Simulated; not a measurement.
# TiGe2 (101): surface energy and levels, part 2 of 3

This session takes TiGe2 and sets out to cut the (101) surface, relax it and get its surface energy and levels.

DFT PBEsol, scalar-relativistic, plane waves, PAW. The steps go on from the part before.

### Step 4. The slab as cut, atoms at the bulk's places

The cell repeats along c, and a dipole correction in the vacuum removes the field between the copies.

input.yaml

```yaml
crystal:
  lattice:
    - [4.9400262461, 0.0, 0.0]
    - [0.0, 8.732529976, 0.0]
    - [0.0, 0.0, 26.4741089862]
  atoms:
    - { symbol: Ge, position: [0.7493037273, 0.5, 0.2832956533] }
    - { symbol: Ge, position: [0.2493037273, 0.25, 0.2832956533] }
    - { symbol: Ge, position: [0.5060248448, 0.0, 0.3098771652] }
    - { symbol: Ge, position: [0.0060248448, 0.75, 0.3098771652] }
    - { symbol: Ti, position: [0.2553285722, 0.5, 0.3372691274] }
    - { symbol: Ti, position: [0.7553285722, 0.25, 0.3372691274] }
    - { symbol: Ge, position: [0.0046322995, 0.0, 0.3646610896] }
    - { symbol: Ge, position: [0.5046322995, 0.75, 0.3646610896] }
    - { symbol: Ge, position: [0.761353417, 0.5, 0.3912426015] }
    - { symbol: Ge, position: [0.261353417, 0.25, 0.3912426015] }
    - { symbol: Ti, position: [0.5106571443, 0.0, 0.4186345637] }
    - { symbol: Ti, position: [0.0106571443, 0.75, 0.4186345637] }
    - { symbol: Ge, position: [0.2599608717, 0.5, 0.4460265259] }
    - { symbol: Ge, position: [0.7599608717, 0.25, 0.4460265259] }
    - { symbol: Ge, position: [0.0166819892, 0.0, 0.4726080378] }
    - { symbol: Ge, position: [0.5166819892, 0.75, 0.4726080378] }
    - { symbol: Ti, position: [0.7659857165, 0.5, 0.5] }
    - { symbol: Ti, position: [0.2659857165, 0.25, 0.5] }
    - { symbol: Ge, position: [0.5152894439, 0.0, 0.5273919622] }
    - { symbol: Ge, position: [0.0152894439, 0.75, 0.5273919622] }
    - { symbol: Ge, position: [0.2720105613, 0.5, 0.5539734741] }
    - { symbol: Ge, position: [0.7720105613, 0.25, 0.5539734741] }
    - { symbol: Ti, position: [0.0213142887, 0.0, 0.5813654363] }
    - { symbol: Ti, position: [0.5213142887, 0.75, 0.5813654363] }
    - { symbol: Ge, position: [0.770618016, 0.5, 0.6087573985] }
    - { symbol: Ge, position: [0.270618016, 0.25, 0.6087573985] }
    - { symbol: Ge, position: [0.5273391335, 0.0, 0.6353389104] }
    - { symbol: Ge, position: [0.0273391335, 0.75, 0.6353389104] }
    - { symbol: Ti, position: [0.2766428609, 0.5, 0.6627308726] }
    - { symbol: Ti, position: [0.7766428609, 0.25, 0.6627308726] }
    - { symbol: Ge, position: [0.0259465882, 0.0, 0.6901228348] }
    - { symbol: Ge, position: [0.5259465882, 0.75, 0.6901228348] }
    - { symbol: Ge, position: [0.7826677057, 0.5, 0.7167043467] }
    - { symbol: Ge, position: [0.2826677057, 0.25, 0.7167043467] }
basis:
  ecutwfc: 420
kpoints:
  mp_grid: { grid: [7, 4, 1] }
hamiltonian:
  xc: pbesol
scf:
  occupations: { method: gaussian, width: 0.1 }
output:
  forces: true
  stress: true
  eigenvalues: true
  write_density: true
  write_potential: true
  elf: true
  volumetric_format: npy
efield:
  axis: 3
  dipole_correction: true
  ramp_width: 0.04
```

Command:

```bash
$ dft run input.yaml --threads 4 --pin off --max-ram 10240MiB --backend cpu --events-out ev --progress --plain --runs-dir out
```

Log:

```text
Warning: RAYON_NUM_THREADS=4 ignored (pool sized by the plan → 4); use --threads N
Engine: dft, x86_64-unknown-linux-gnu
Pseudopotentials: kind: paw
Pseudopotential: Ge, paw, valence charge 14, recommended cutoff 420 eV (normal), Ge.paw
Pseudopotential: Ti, paw, valence charge 12, recommended cutoff 420 eV (normal), Ti.paw
Functional definition: PBEsol
  exchange = pbesol_x
  correlation = pbesol_c
Crystal: 34 atoms, lattice volume = 1142.065 Å³
Basis set: ecut = 420 eV, 22369 PW (Γ), exchange–correlation on 72×120×360 points (8 copies of the dense FFT grid, shifted against one another)
Bands: 274, of which v1, the nominal top of the filled ones, is band 228 counted from 1 (227 counted from 0)
Symmetry: 2 space group operations
k-points: 12 of 28 (time reversal used)
Non-local potential: Ge, projectors of the file, l = 0: 2, l = 1: 2, l = 2: 3, l = 3: 1
Non-local potential: Ti, projectors of the file, l = 0: 3, l = 1: 2, l = 2: 3, l = 3: 1
PAW form: soft (Blöchl's): semilocal exchange-correlation on the pseudo side does not see the compensation charge
PAW frozen core: Ge, regenerated for the run's functional, and the local potential with it (the file was generated under x = pbe(κ = 0.804, μ = 0.2195149727645171), c = pbe(β = 0.06672455060314922))
PAW frozen core: Ti, regenerated for the run's functional, and the local potential with it (the file was generated under x = pbe(κ = 0.804, μ = 0.2195149727645171), c = pbe(β = 0.06672455060314922))
PAW one-centre angular grid: Ge, 590 points (default); XC on 64 Gauss nodes
PAW one-centre angular grid: Ti, 590 points (default); XC on 64 Gauss nodes
Initial density: superposition of atomic densities (neutral atoms: chi_scale 0, normalization atom), corrected by the library's trained network
Initial wavefunctions: pseudopotential atomic-orbital guess
Functional: x = pbesol(κ = 0.804, μ = 0.12345679012345678), c = pbesol(β = 0.046)
SCF iter   1: F=—  HF=-126830.042376 eV  |F-HF|=—  |Δ(HF+E_count)|=         —  Δρ=3.35e-3  dr2=3.28e-1  ethr=1.77e-3  p=0.000 e·Å  D=4.55e-13 V/Å  ΔV_dip=-0.00 eV  dr2_dipole=1.47e-12  V_vac-E_F(+/−)=4.82/4.82 eV  ⟨swp⟩=7.5  Hψ=13757  notcnv=0  defer=24
efield: sawtooth ramp at fractional position 0.9800 (placed from the atoms, in the widest stretch of the axis that holds none; the zero of the levels goes with the place), width 0.0400; the density the first Hamiltonian is built on has a dipole p = 0.000 e·Å; the dipole correction subtracts the counter field D = 4.55e-13 V/Å, which shifts the + side's vacuum level by -0.00 eV against the − side's; the planar-averaged density in the ramp window peaks in size at 3.3e-5 e/Å³
preconditioner: auto → LDOS  [metal: Δε(μ)=0.023 eV  Ē_g=19.108 eV  σ=0.100 eV  W_gap=0.13  n_scr=238 (ndim 8)  ℏωp=21.3 eV  f_vac=0.477  D(μ)=18.06/eV (n_scr^D=100)  β→1.0]
SCF iter   2: F=—  HF=-126830.036046 eV  |F-HF|=—  |Δ(HF+E_count)|=   6.33e-3  Δρ=2.14e-3  dr2=5.34e-2  ethr=7.20e-5  p=0.000 e·Å  D=1.76e-5 V/Å  ΔV_dip=-0.00 eV  dr2_dipole=1.53e-8  V_vac-E_F(+/−)=4.54/4.54 eV  ⟨swp⟩=2.0  Hψ=6374  notcnv=0  defer=416
SCF iter   3: F=—  HF=-126830.016949 eV  |F-HF|=—  |Δ(HF+E_count)|=   1.91e-2  Δρ=5.49e-4  dr2=4.87e-3  ethr=1.17e-5  p=-0.000 e·Å  D=-9.32e-7 V/Å  ΔV_dip=0.00 eV  dr2_dipole=7.02e-8  V_vac-E_F(+/−)=4.55/4.55 eV  ⟨swp⟩=3.0  Hψ=6033  notcnv=0  defer=416
SCF iter   4: F=—  HF=-126830.014763 eV  |F-HF|=—  |Δ(HF+E_count)|=   2.19e-3  Δρ=1.39e-4  dr2=3.67e-4  ethr=1.07e-6  p=0.000 e·Å  D=5.47e-7 V/Å  ΔV_dip=-0.00 eV  dr2_dipole=1.55e-9  V_vac-E_F(+/−)=4.53/4.53 eV  ⟨swp⟩=3.0  Hψ=5760  notcnv=0  defer=416
SCF iter   5: F=—  HF=-126830.014744 eV  |F-HF|=—  |Δ(HF+E_count)|=   1.90e-5  Δρ=4.21e-5  dr2=2.64e-5  ethr=8.04e-8  p=0.000 e·Å  D=5.00e-7 V/Å  ΔV_dip=-0.00 eV  dr2_dipole=3.72e-10  V_vac-E_F(+/−)=4.53/4.53 eV  ⟨swp⟩=2.5  Hψ=5548  notcnv=0  defer=416
SCF iter   6: F=—  HF=-126830.014864 eV  |F-HF|=—  |Δ(HF+E_count)|=   1.21e-4  Δρ=1.48e-5  dr2=4.07e-6  ethr=5.79e-9  p=0.000 e·Å  D=1.06e-7 V/Å  ΔV_dip=-0.00 eV  dr2_dipole=2.80e-12  V_vac-E_F(+/−)=4.52/4.52 eV  ⟨swp⟩=2.7  Hψ=5291  notcnv=0  defer=413
SCF iter   7: F=—  HF=-126830.014866 eV  |F-HF|=—  |Δ(HF+E_count)|=   1.63e-6  Δρ=3.82e-6  dr2=2.30e-7  ethr=8.92e-10  p=0.000 e·Å  D=9.61e-8 V/Å  ΔV_dip=-0.00 eV  dr2_dipole=3.04e-11  V_vac-E_F(+/−)=4.52/4.52 eV  ⟨swp⟩=3.7  Hψ=6489  notcnv=0  defer=406
SCF iter   8: F=-126830.014866 eV  HF=-126830.014866 eV  |F-HF|=6.78e-8  |Δ(HF+E_count)|=   2.92e-7  Δρ=1.45e-6  dr2=2.71e-8  ethr=2.19e-11  p=0.000 e·Å  D=5.12e-8 V/Å  ΔV_dip=-0.00 eV  dr2_dipole=8.73e-12  V_vac-E_F(+/−)=4.52/4.52 eV  ⟨swp⟩=21.2  Hψ=28121  notcnv=0
SCF 1 converged in 8 iterations: F = -126830.014866 eV  dr2 = 2.71e-8
WARN: The output density's exchange-correlation potential varies sharply where the density is thin. Do not read a vacuum level from v_tot or v_xc, or from such a field of the output density. On a cell that repeats whose density bears no net charge and no dipole along the vacuum's axis use v_es (v_loc + v_h of the components); under efield.dipole_correction with no amplitude use v_es + v_field, which holds any external_charges[].barrier, or the levels of the report's work_function block, which leave it out; under a non-zero efield.amplitude the vacuum is tilted and has no level; on a cell that repeats and bears such a dipole with no correction it is tilted too, and efield.dipole_correction with no amplitude gives each side of its ramp a level where efield: is served; in a cell that repeats whose density bears a net charge (total_charge, or a fill off its count) it is curved and has none; of a slab under crystal.periodic whose density bears no net charge use v_es, which has a level on each side, short of where the two are joined; of another it falls or rises all the way out and has none; of a slab beside external_charges read slab_vacuum_level instead, which it has where they leave it neutral. The grid or the basis barely resolves most such structure, and the values can differ between equally converged runs; as a rule a tighter scf.convergence.dr2_threshold does not remove it. Where the density itself ripples (under the LDA too) a higher basis.ecutwfc lessens it. The files hold the spikes' plane waves up to the density's cutoff. Files: v_tot_of_output_density and the like, and their columns of v_z.tsv (output.write_potential); v_xc_of_output_density and the like, and their columns of v_comp_z.tsv (output.write_potential_components). Measured: with its Gaussian average of σ = 0.25 Å subtracted twice, the exchange-correlation potential is over 0.1 eV at 32 of the grid points where the equally averaged density (valence and model cores) is under 1e-3 e/Å³, and 0.250 eV at the most among them, at an averaged density of 1.7e-8 e/Å³. The input density's (outcome.potential() and, of a run that writes arrays, v_tot and v_xc) is over 0.1 eV, so measured, at 54 points of its own thin density, 0.122 eV at the most. See output.write_potential in the manual, Limitations
SCF converged after 8 iterations
Free energy (F): -126830.014866 eV
Harris-Foulkes:  -126830.014866 eV  (|F-HF|=6.78e-8)
Internal energy: -126829.923459 eV  (E = F + TS)
E sigma→0 (E₀):  -126829.969163 eV
Entropy (-TS):   -0.091408 eV (-2.688 meV/atom)
Fermi energy:    4.134114 eV
Dipole field:    D = -0.000002 V/Å  (p = -0.000010 e·Å, saw-weighted, corrected)
Work function:   Φ+ = 4.5199 eV   Φ− = 4.5199 eV
Levels:          The Fermi level and band energies are counted from a zero that moves with the ramp; work functions are not
--- Per-component energies (eV) ---
  E_band       = -7668.054340
  E_kinetic    = 5424.920384
  E_local      = -608440.727654  (includes V_loc(G=0)·N_el)
  E_nonlocal   = 10154.617551
  E_hartree    = 298580.403615
  E_xc         = -2787.229850
  E_vxc        = -2795.175086  (∫ρ·V_xc dr)
  E_paw        = -57697.171118  (= ΣΔE_a)
  E_vpaw       = -9172.437072  (= ΣTr[D̂ρ^β])
  E_aug_tail   = 0.007874  (compensation charges beyond the density's cutoff)
  E_efield     = 0.000000  (sawtooth field / dipole correction)
  E_vefield    = 0.000000  (∫n·V_field dr)
  E_ewald      = 227911.831427
  E_core_change = 23.424313  (= ΣΔE_core)
  E_smearing   = -0.091408  (= −TS)
  E_closure    = -0.000000  (closes the sum)
  Σ components = -126830.014866   (vs F -126830.014866, Δ=0.00e0)
--- Forces (eV/Å), atoms counted from 1 ---
  atom   1  Ge    -0.24653359     0.24828172     0.44551257
  atom   2  Ge    -0.24653359    -0.24828172     0.44551257
  atom   3  Ge     0.08608005    -0.31682934     0.00591401
  atom   4  Ge     0.08608005     0.31682934     0.00591401
  atom   5  Ti     0.15514293    -0.20797033     0.28623043
  atom   6  Ti     0.15514293     0.20797033     0.28623043
  atom   7  Ge    -0.03392315    -0.05510412    -0.26540088
  atom   8  Ge    -0.03392315     0.05510412    -0.26540088
  atom   9  Ge     0.05365871    -0.01435786    -0.60112597
  atom  10  Ge     0.05365871     0.01435786    -0.60112597
  atom  11  Ti    -0.00074260    -0.09270721     0.03614618
  atom  12  Ti    -0.00074260     0.09270721     0.03614618
  atom  13  Ge    -0.00115858     0.08624048    -0.01052135
  atom  14  Ge    -0.00115858    -0.08624048    -0.01052135
  atom  15  Ge    -0.04856684     0.00856221    -0.06363668
  atom  16  Ge    -0.04856684    -0.00856221    -0.06363668
  atom  17  Ti    -0.00000035    -0.01477248    -0.00000034
  atom  18  Ti    -0.00000035     0.01477248    -0.00000034
  atom  19  Ge     0.04856660     0.00856164     0.06363725
  atom  20  Ge     0.04856660    -0.00856164     0.06363725
  atom  21  Ge     0.00115887     0.08624032     0.01052141
  atom  22  Ge     0.00115887    -0.08624032     0.01052141
  atom  23  Ti     0.00074334    -0.09270907    -0.03614716
  atom  24  Ti     0.00074334     0.09270907    -0.03614716
  atom  25  Ge    -0.05365839    -0.01435768     0.60112607
  atom  26  Ge    -0.05365839     0.01435768     0.60112607
  atom  27  Ge     0.03392316    -0.05510350     0.26540088
  atom  28  Ge     0.03392316     0.05510350     0.26540088
  atom  29  Ti    -0.15514351    -0.20797014    -0.28622887
  atom  30  Ti    -0.15514351     0.20797014    -0.28622887
  atom  31  Ge    -0.08608032    -0.31682921    -0.00591378
  atom  32  Ge    -0.08608032     0.31682921    -0.00591378
  atom  33  Ge     0.24653377     0.24828105    -0.44551266
  atom  34  Ge     0.24653377    -0.24828105    -0.44551266
  max |Σ_I F_I| component: 2.22e-6 eV/Å
--- Stress (GPa, compression-positive) ---
       -1.374894       0.000000       0.178588
        0.000000       0.037686       0.000000
        0.178588       0.000000      -0.646962
  P = ⅓ Tr σ = -0.6614 GPa (-6.614 kbar)
--- Band table (eV; the first three rows and the last of 12) ---
  k-point 0: bands = ["-52.3673", "-52.3673", "-52.3578", "-52.3578", "-52.3205", "-52.3158", "-52.3133", "-52.3109", "-52.3063", "-52.3039", "-28.8404", "-28.8404", "-28.8294", "-28.8294", "-28.7861", "-28.7861", "-28.7823", "-28.7783", "-28.7776", "-28.7758", "-28.7622", "-28.7615", "-28.7556", "-28.7380", "-28.7375", "-28.7349", "-28.7321", "-28.7275", "-28.7222", "-28.7186", "-28.7172", "-28.7101", "-28.7084", "-28.6965", "-28.6956", "-28.6939", "-28.6880", "-28.6847", "-28.6727", "-28.6719", "-20.3774", "-20.3771", "-20.3710", "-20.3698", "-20.3616", "-20.3613", "-20.3510", "-20.3495", "-20.3468", "-20.3406", "-20.3300", "-20.3144", "-20.3140", "-20.3125", "-20.3112", "-20.3053", "-20.3037", "-20.3007", "-20.2966", "-20.2822", "-20.2788", "-20.2781", "-20.2743", "-20.2721", "-20.2694", "-20.2672", "-20.2640", "-20.2638", "-20.2631", "-20.2575", "-20.2565", "-20.2557", "-20.2517", "-20.2510", "-20.2508", "-20.2459", "-20.2447", "-20.2429", "-20.2393", "-20.2374", "-20.2365", "-20.2355", "-20.2353", "-20.2321", "-20.2305", "-20.2262", "-20.2240", "-20.2230", "-20.2181", "-20.2159", "-20.2136", "-20.2082", "-20.2077", "-20.2048", "-20.2034", "-20.2027", "-20.2016", "-20.2000", "-20.1985", "-20.1972", "-20.1928", "-20.1915", "-20.1906", "-20.1901", "-20.1886", "-20.1847", "-20.1845", "-20.1842", "-20.1804", "-20.1779", "-20.1778", "-20.1770", "-20.1757", "-20.1720", "-20.1718", "-20.1706", "-20.1699", "-20.1689", "-20.1669", "-20.1666", "-20.1655", "-20.1651", "-20.1632", "-20.1618", "-20.1601", "-20.1600", "-20.1593", "-20.1572", "-20.1561", "-20.1550", "-20.1548", "-20.1523", "-20.1501", "-20.1477", "-20.1474", "-20.1408", "-20.1406", "-20.1392", "-20.1365", "-20.1362", "-20.1357", "-20.1334", "-20.1281", "-20.1278", "-20.1276", "-20.1275", "-20.1268", "-20.1214", "-20.1189", "-20.1184", "-20.1144", "-20.1041", "-20.0984", "-20.0984", "-20.0911", "-20.0911", "-20.0805", "-20.0805", "-20.0570", "-20.0569", "-8.7061", "-8.0898", "-7.2099", "-6.8728", "-6.8546", "-6.6125", "-6.3214", "-5.5382", "-5.2396", "-5.0130", "-4.6520", "-3.9598", "-3.7899", "-3.7866", "-3.2533", "-3.2077", "-3.0141", "-2.9848", "-2.6471", "-2.6271", "-2.5556", "-2.0523", "-1.8169", "-1.3417", "-0.4575", "-0.4533", "-0.3626", "-0.3315", "0.1076", "0.1468", "0.2099", "0.3433", "0.4213", "0.5956", "0.8293", "1.0425", "1.1166", "1.1433", "1.2288", "1.2966", "1.5877", "1.7516", "1.7910", "1.8494", "1.8892", "1.9648", "1.9667", "1.9830", "2.3570", "2.5914", "2.6056", "2.6388", "2.7826", "2.8744", "2.9010", "2.9640", "3.1117", "3.1249", "3.1635", "3.1708", "3.1983", "3.2425", "3.4739", "3.5605", "3.6475", "3.7620", "3.8215", "3.9166", "3.9299", "3.9645", "4.0564", "4.3963", "4.5151", "4.5361", "4.6405", "4.9696", "4.9744", "5.0747", "5.1043", "5.4707", "5.4801", "5.5226", "5.6609", "5.7729", "5.7912", "5.8191", "5.9052", "5.9509", "5.9741", "6.0149", "6.0876", "6.2448", "6.4083", "6.4840", "6.4881", "6.4978", "6.6524", "6.6648", "6.7758", "6.7876", "6.8392", "6.8822", "7.0505", "7.0562", "7.0626", "7.1480", "7.1489", "7.1847", "7.2876", "7.3555", "7.5101", "7.5680", "7.6426", "7.6839"]
[... 3 lines left out ...]
```

It took 55 s on 4 threads of AMD EPYC 9R45 (Zen 5), shared host; peak memory 6.7 GiB.

From the log: work function 4.52 eV.

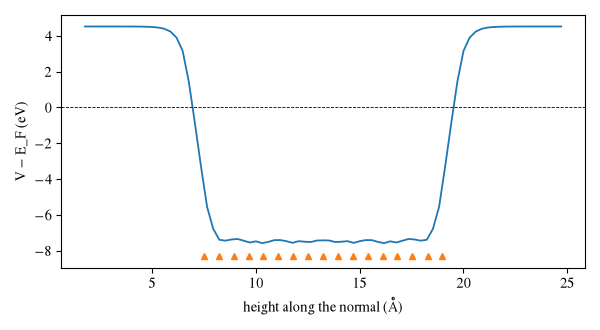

Plane-averaged electrostatic potential energy of an electron across the slab, counted from the Fermi level; triangles mark the atomic planes. The flat parts are the vacuum levels.

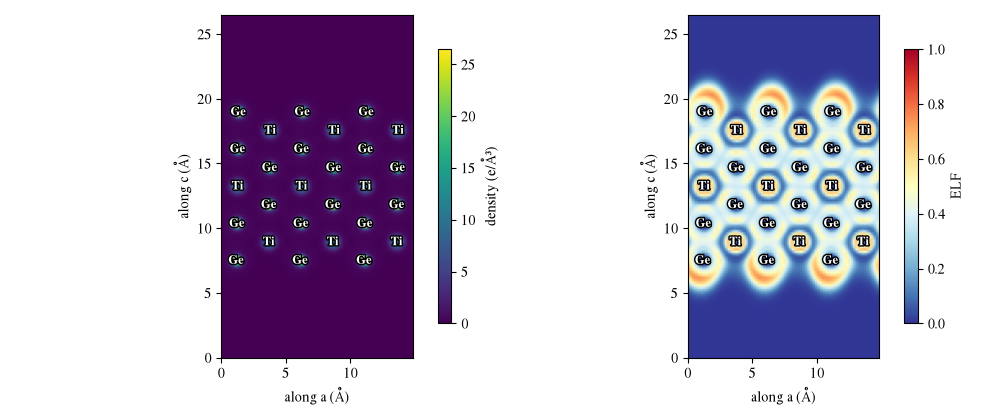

Density (left) and ELF (right) in a lattice plane of the grid's cell (edges 4.94 and 26.47 Å, at 0.250 of the third edge), which holds Ge and Ti. Only atoms in the plane are labelled; the density scale stops at 26.46 e/Å³. Both are smooth fields of the valence electrons: close to the nuclei they are not physical.

Maxima of ELF outside the ion cores: 0.77 beside Ge, off the lines to its neighbours, 1.4 Å from Ge; 0.58 on the Ge–Ge line, 1.3 Å from Ge; 0.58 on the Ge–Ti line, 1.2 Å from Ge.

(Continued in part 3 of 3.)
